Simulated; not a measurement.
# Si₀.₁₄₁Ge₀.₈₅₉: bonds in an alloy

A diamond-type alloy, Si₀.₁₄₁Ge₀.₈₅₉, in a cell of 64 atoms, relaxed to a mean lattice constant of 5.712 Å. Calculated with the PBE functional (a plane-wave cutoff of 420 eV and 2 × 2 × 2 k-points). The mixed sites were filled at random, and cell and atoms were relaxed.

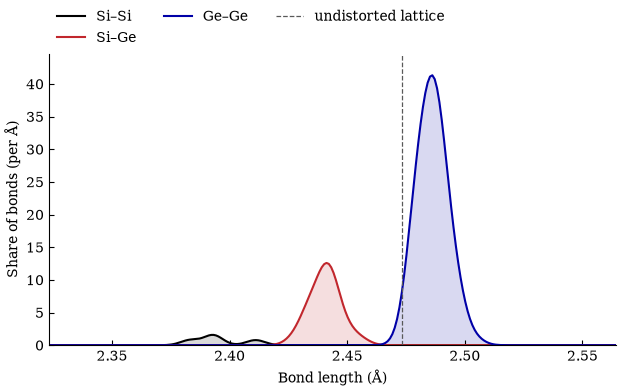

Si–Si bonds average 2.395 Å, Si–Ge bonds 2.441 Å and Ge–Ge bonds 2.486 Å. On the undistorted lattice of this size all of them would measure 2.473 Å (dashed). X-ray diffraction sees that mean lattice; the bonds keep much of their own lengths by bending the angles. The curves are smoothed by 0.004 Å.

Cost of the run (cell relaxation, PBE, Si9Ge55, 64 atoms, k-mesh 2×2×2, cutoff 420 eV): 6.8 s of wall time on 1 × NVIDIA GB200 with 32 threads of Arm Neoverse V2, shared host.
